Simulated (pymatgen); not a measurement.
# Diffraction lines of Mg

Mg is hexagonal, space group P6₃/mmc (No. 194). This is a computed pattern, not a measured one: kinematic X-ray intensities for Cu Kα₁ radiation (1.5406 Å) from 5° to 75°, with a B factor of 1.5 Å² and neutral spherical atoms. Lines under 1 % of the strongest are left out.

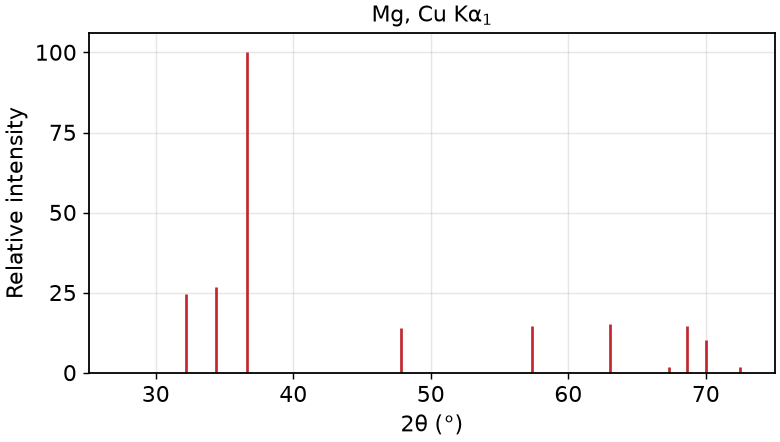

**What d belongs to the highest line, at 2θ = 36.61°?** d = λ / (2 sin θ) = 1.5406 / (2 × sin 18.305°) = 2.453 Å; the planes are (101).

**Where would the line at 34.40° stand with Cr Kα radiation (2.291 Å)?** The spacing stays at 2.605 Å, so sin θ = 2.291 / (2 × 2.605) = 0.4397 and 2θ = 52.2°.

**(100) stands at 32.18° and (002) at 34.40°. What are a and c of this hexagonal cell?** (100) gives a = d√(4(h² + hk + k²)/3) = 2.779 × 1.155 = 3.21 Å; (002) gives c = 2d = 2 × 2.605 = 5.21 Å.

**How many lines reach a fifth of the strongest?** Three: at 32.2°, 34.4° and 36.6°.

Run time: 2.3 s on 1 thread of Arm Neoverse N1, shared host (pymatgen, X-ray powder pattern, Mg).
